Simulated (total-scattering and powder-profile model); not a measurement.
# Peak widths in the powder pattern of Li₂MnF₆: size and strain

Li₂MnF₆ (space group P3̄1m, No. 162); a = 4.930 Å and c = 4.436 Å (computed by DFT). The lines were simulated for Mo Kα₁ and Kα₂ radiation with everything equal but the crystallites: large ones, ones of 30 nm and 12 nm, and ones with a microstrain of 0.4 %. The left panel shows the shape that the simulation gives one line, without its neighbours; the right one shows the widths of all lines. All widths are those of the Kα₁ line alone; the Kα₂ line beside it widens the peak that is measured.

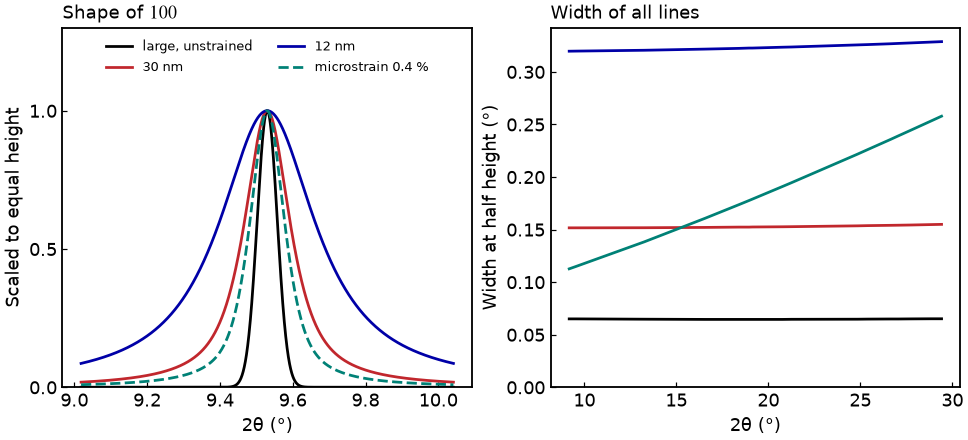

(100) at 9.5° is 0.065° wide for large, unstrained crystallites, which is the instrument's share, and 0.320° for crystallites of 12 nm. Scherrer's formula D = 0.9λ/(β cos θ), with the difference of 0.255° as β, gives 14.4 nm against the 12 nm put in; the two widths don't simply add, since the instrument's part is Gaussian and that of the size Lorentzian. Microstrain, a spread of the lattice constants, broadens lines by 4ε tan θ and so acts most at high angles (0.113° to 0.258° wide over this range at 0.4 %), while the size broadens them by 1/cos θ, nearly evenly at low angles. That difference tells the two apart. Whether Li₂MnF₆ takes this structure at room conditions isn't tested here.
